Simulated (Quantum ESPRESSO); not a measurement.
# MoSi₂: electron bands

MoSi₂ (space group I4/mmm, No. 139); a = 3.200 Å and c = 7.861 Å. The bands below were calculated in Quantum ESPRESSO with the PBE functional (a plane-wave cutoff of 544 eV and 16 × 16 × 16 k-points). Dots are the computed points. Zero is the Fermi level.

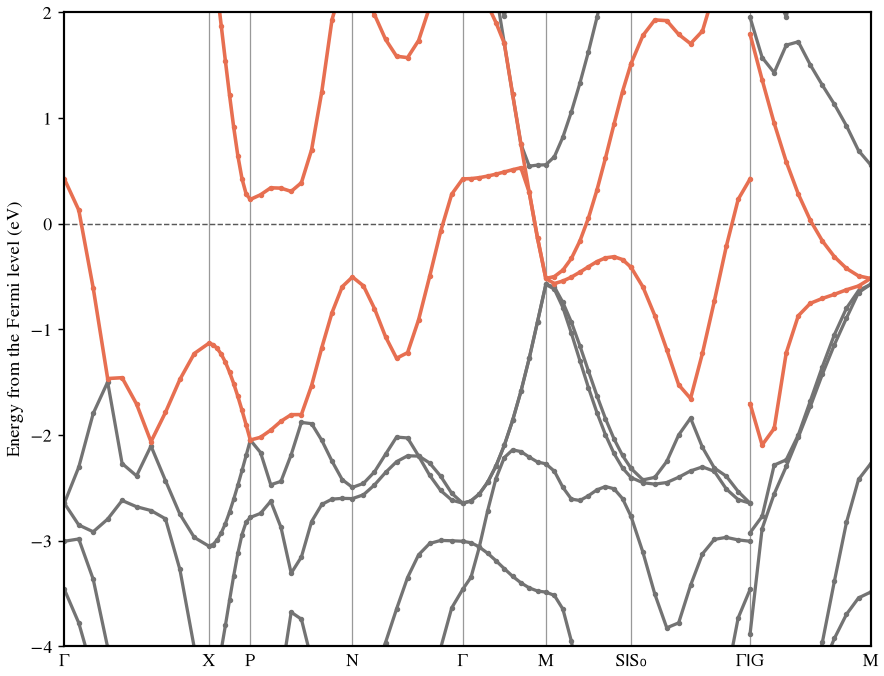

Two bands cross the Fermi level on these lines, so there is no gap. The lowest of them runs from −2.10 eV between G and M (about 10 % of the way from G) to 0.53 eV between M and Γ (about 30 % of the way from M). Another, higher up, runs from −0.52 eV at M to 3.08 eV at Γ. Spin–orbit coupling isn't included.

Measured cost of this study's runs, whether or not they are used above (Quantum ESPRESSO's pw.x, PBE, Si2Mo, 3 atoms, cutoff 544.2 eV), all on 4 MPI ranks of Arm Neoverse V1, shared host:

| run | k-mesh | wall time |
| --- | --- | --- |
| SCF | 16×16×16 | 54 s |
| bands at fixed density | – | 15 s |

Each time is that of one step. Some steps read the files of earlier runs, which need not all be listed here.

[This study's Quantum ESPRESSO runs used version 7.5.]
